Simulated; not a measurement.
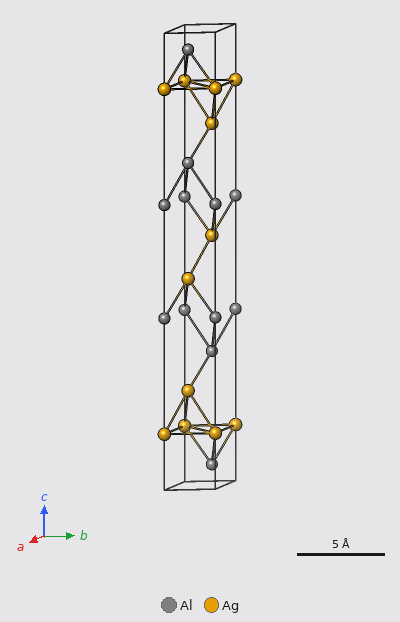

**Figure 1.** The structure as given in the input (ball-and-stick view of the cell 3 times as large as that of the calculation, set on its symmetry axes, seen slightly off an axis). An atom can appear more than once, as a periodic image.

**Single-point calculation of AlAg**

System: AlAg (4 atoms in the cell).
Method: DFT, PBEsol, plane waves, PAW, no spin polarisation.

The structure derives from an entry of the Crystallography Open Database.

The input
```yaml
crystal:
  lattice:
    - [1.487348896896, 0.8587212860021, 8.965813657]
    - [-1.487348896896, 0.8587212860021, 8.965813657]
    - [0.0, -1.717442572004, 8.965813657]
  atoms:
    - { symbol: Al, position: [0.3759526939, 0.3759526939, 0.3759526939] }
    - { symbol: Al, position: [0.6240473061, 0.6240473061, 0.6240473061] }
    - { symbol: Ag, position: [0.8774389592, 0.8774389592, 0.8774389592] }
    - { symbol: Ag, position: [0.1225610408, 0.1225610408, 0.1225610408] }
basis:
  ecutwfc: 420
  ecutrho_ratio: 4
kpoints:
  mp_grid: { grid: [14, 14, 14] }
hamiltonian:
  xc: pbesol
scf:
  occupations: { method: gaussian, width: 0.05 }
  n_extra_bands: 4
  initial_density: { chi_scale: 0.3 }
  eigensolver: { kind: davidson }
output:
  forces: true
  stress: true
```

Hardware: 4 threads of Arm Neoverse V1, 24 GiB of memory available, shared host.

Command:
```bash
dft run input.yaml --threads 4 --pin off --max-ram 9216MiB --backend cpu --events-out ev --progress --plain --runs-dir out
```

Log
```
basis.fft_grid_basis auto: the FFT boxes are laid along the combinations [[1, 0, -1], [0, 1, -1], [0, 0, 1]] of the cell's own vectors, 2.975, 2.975 and 9.129 Å long. The dense box has 20×20×64 points. Along the cell's own vectors, as sized, it would have 64×64×64, 10.24 times as many. Of the 12 symmetry operations that the crystal satisfies within crystal.symmetry.tolerance (time reversal apart; of a slab, those that keep its plane) the dense box along the cell's own vectors carries 12, and the one as laid loses 8 of those. basis.fft_grid_basis: typed keeps the cell's own vectors: state it where this run's energies or levels are differenced outside the engine with another run's, or held beside a run that keeps those vectors.
scf.n_extra_bands = 4 over 22 filled bands (N_el = 44.0): the run solves 26 bands
Engine: dft, aarch64-unknown-linux-gnu
Pseudopotentials: kind: paw
Pseudopotential: Al, paw, valence charge 3, recommended cutoff 420 eV (normal), Al.paw
Pseudopotential: Ag, paw, valence charge 19, recommended cutoff 420 eV (normal), Ag.paw
Functional definition: PBEsol
  exchange = pbesol_x
  correlation = pbesol_c
Crystal: 4 atoms, lattice volume = 68.708 Å³
Basis set: ecut = 420 eV, 1295 PW (Γ), FFT grids on a1−a3, a2−a3, a3, exchange–correlation on 40×40×128 points (8 copies of the dense FFT grid, shifted against one another)
Bands: 26, of which v1, the nominal top of the filled ones, is band 22 counted from 1 (21 counted from 0)
Symmetry: 12 space group operations
Space group: R-3m (ITA 166), of the structure as read, at distance tolerance 4.1e-5 Å
k-points: 288 of 2744
Non-local potential: Al, projectors of the file, l = 0: 2, l = 1: 2, l = 2: 1
Non-local potential: Ag, projectors of the file, l = 0: 3, l = 1: 2, l = 2: 2, l = 3: 1
PAW form: soft (Blöchl's): semilocal exchange-correlation on the pseudo side does not see the compensation charge
PAW frozen core: Al, regenerated for the run's functional, and the local potential with it (the file was generated under x = pbe(κ = 0.804, μ = 0.2195149727645171), c = pbe(β = 0.06672455060314922))
PAW frozen core: Ag, regenerated for the run's functional, and the local potential with it (the file was generated under x = pbe(κ = 0.804, μ = 0.2195149727645171), c = pbe(β = 0.06672455060314922))
PAW one-centre angular grid: Al, 110 points (default); XC on 64 Gauss nodes
PAW one-centre angular grid: Ag, 590 points (default); XC on 64 Gauss nodes
Initial density: superposition of atomic densities (chi_scale 0.3, normalization cell, long waves kept whole (reshape's long-wave potential 1.25 eV rms))
Initial wavefunctions: pseudopotential atomic-orbital guess
Functional: x = pbesol(κ = 0.804, μ = 0.12345679012345678), c = pbesol(β = 0.046)
SCF iter   1: F=—  HF=-16107.523072 eV  |F-HF|=—  |Δ(HF+E_count)|=         —  Δρ=2.36e-1  dr2=2.06e2  ethr=1.00e-1  ⟨swp⟩=4.8  Hψ=22292  notcnv=0
preconditioner: auto → Kerker (q_TF=auto, 2.533 Å⁻¹)  [metal: Δε(μ)=0.007 eV  Ē_g=5.038 eV  σ=0.050 eV  W_gap=0.08  n_scr=18 (ndim 8)  ℏωp=23.7 eV  f_vac=0.000  D(μ)=3.03/eV (n_scr^D=32)]
SCF iter   2: F=—  HF=-16099.296092 eV  |F-HF|=—  |Δ(HF+E_count)|=    8.23e0  Δρ=1.07e-1  dr2=6.53e1  ethr=1.00e-1  ⟨swp⟩=2.0  Hψ=14978  notcnv=0  defer=1
SCF iter   3: F=—  HF=-16095.081669 eV  |F-HF|=—  |Δ(HF+E_count)|=    4.21e0  Δρ=5.33e-2  dr2=1.30e1  ethr=1.00e-1  ⟨swp⟩=3.3  Hψ=15750  notcnv=0  defer=30
SCF iter   4: F=—  HF=-16093.996043 eV  |F-HF|=—  |Δ(HF+E_count)|=    1.09e0  Δρ=1.98e-2  dr2=1.76e0  ethr=2.95e-2  ⟨swp⟩=3.4  Hψ=15929  notcnv=0  defer=40
iter 5 solved again at ethr=9.03e-5 eV; its pass at ethr=4.01e-3 eV (dr2=3.97e-2 eV) is discarded
SCF iter   5: F=—  HF=-16093.799412 eV  |F-HF|=—  |Δ(HF+E_count)|=   1.97e-1  Δρ=5.60e-3  dr2=3.92e-2  ethr=9.03e-5  ⟨swp⟩=3.1  Hψ=33975  notcnv=0  defer=45
SCF iter   6: F=—  HF=-16093.789846 eV  |F-HF|=—  |Δ(HF+E_count)|=   9.57e-3  Δρ=1.65e-3  dr2=3.73e-3  ethr=8.90e-5  ⟨swp⟩=3.6  Hψ=18731  notcnv=0  defer=23
SCF iter   7: F=—  HF=-16093.788908 eV  |F-HF|=—  |Δ(HF+E_count)|=   9.38e-4  Δρ=5.33e-4  dr2=1.89e-4  ethr=8.47e-6  ⟨swp⟩=3.4  Hψ=15976  notcnv=0  defer=5
SCF iter   8: F=—  HF=-16093.788858 eV  |F-HF|=—  |Δ(HF+E_count)|=   4.98e-5  Δρ=1.35e-4  dr2=2.07e-5  ethr=4.30e-7  ⟨swp⟩=3.1  Hψ=17482  notcnv=0  defer=3
SCF iter   9: F=—  HF=-16093.788866 eV  |F-HF|=—  |Δ(HF+E_count)|=   8.24e-6  Δρ=6.28e-5  dr2=7.94e-6  ethr=4.70e-8  ⟨swp⟩=2.9  Hψ=14254  notcnv=0  defer=2
SCF iter  10: F=—  HF=-16093.788865 eV  |F-HF|=—  |Δ(HF+E_count)|=   1.08e-6  Δρ=1.09e-5  dr2=2.13e-7  ethr=1.80e-8  ⟨swp⟩=2.8  Hψ=14265  notcnv=0  defer=2
SCF iter  11: F=-16093.788865 eV  HF=-16093.788865 eV  |F-HF|=6.63e-9  |Δ(HF+E_count)|=   5.58e-9  Δρ=2.55e-6  dr2=7.93e-9  ethr=4.85e-10  ⟨swp⟩=4.3  Hψ=18690  notcnv=0  defer=4
SCF 1 converged in 11 iterations: F = -16093.788865 eV  dr2 = 7.93e-9
  Residual-converged pass: ⟨swp⟩=3.0  Hψ=15060  notcnv=0  max |occ|·‖R‖ = 6.6e-6 eV (tolerance 6.7e-6 eV)  dr2=8.06e-9  dr2_onsite=6.15e-10  max |Δocc| = 4.3e-9
  greatest PAW one-centre occupation: 1.001 electrons in one spin orbital (limit 2), on the Ag atom at site 3 (counted from 0), in its partial waves of l = 0
```

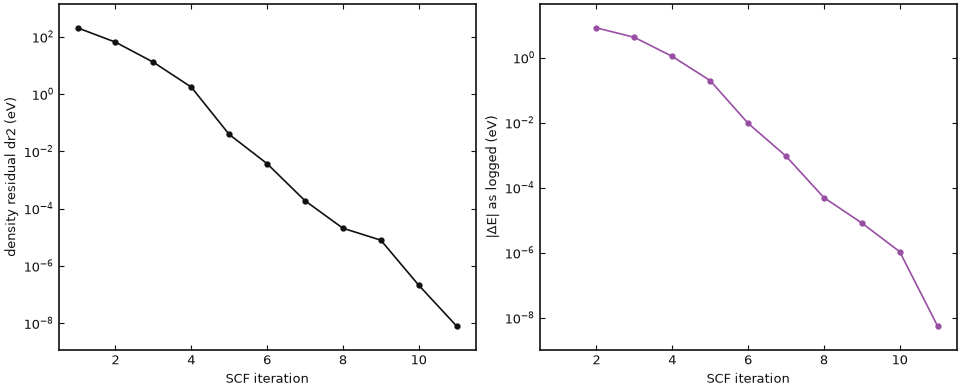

**Figure 2.** Convergence of the self-consistent field: density residual dr2 and size of the energy change against the SCF iteration. The residual falls at every step.

```
SCF converged after 11 iterations
Free energy (F): -16093.788865 eV
Harris-Foulkes:  -16093.788865 eV  (|F-HF|=6.63e-9)
Internal energy: -16093.786942 eV  (E = F + TS)
E sigma→0 (E₀):  -16093.787904 eV
Entropy (-TS):   -0.001923 eV (-0.481 meV/atom)
Fermi energy:    12.412688 eV
--- Per-component energies (eV) ---
  E_band       = -623.925051
  E_kinetic    = 1097.262101
  E_local      = -9498.830007  (includes V_loc(G=0)·N_el)
  E_nonlocal   = 184.067514
  E_hartree    = 4473.521227
  E_xc         = -445.653761
  E_vxc        = -526.423856  (∫ρ·V_xc dr)
  E_paw        = -8576.855106  (= ΣΔE_a)
  E_vpaw       = -827.054378  (= ΣTr[D̂ρ^β])
  E_aug_tail   = 0.000586  (compensation charges beyond the density's cutoff)
  E_ewald      = -3327.983254
  E_core_change = 0.683756  (= ΣΔE_core)
  E_smearing   = -0.001923  (= −TS)
  E_closure    = -0.000000  (closes the sum)
  Σ components = -16093.788865   (vs F -16093.788865, Δ=0.00e0)
--- Forces (eV/Å), atoms counted from 1 ---
  atom   1  Al     0.00000000    -0.00000000     0.00226925
  atom   2  Al     0.00000000     0.00000000    -0.00226925
  atom   3  Ag     0.00000000    -0.00000000    -0.00349332
  atom   4  Ag    -0.00000000     0.00000000     0.00349332
  max |Σ_I F_I| component: 4.63e-18 eV/Å
--- Stress (GPa, compression-positive) ---
       -4.653016       0.000000       0.000000
        0.000000      -4.653016      -0.000000
        0.000000      -0.000000      -4.686371
  P = ⅓ Tr σ = -4.6641 GPa (-46.641 kbar)
```

Summary

```csv
quantity,value
outcome,converged
space group (tolerance 0.01 Å),R-3m (166)
electrons treated,44
free energy,−16093.7889 eV
Fermi energy,12.413 eV
pressure,−4.66 GPa
largest force (length of the vector),0.003 eV/Å
wall time,9.5 s (CPU time 37 s)
peak memory,0.53 GiB
```

Remarks

Settings chosen away from the usual ones: scf.n_extra_bands = 4, scf.initial_density.chi_scale = 0.3, scf.eigensolver.kind = "davidson".
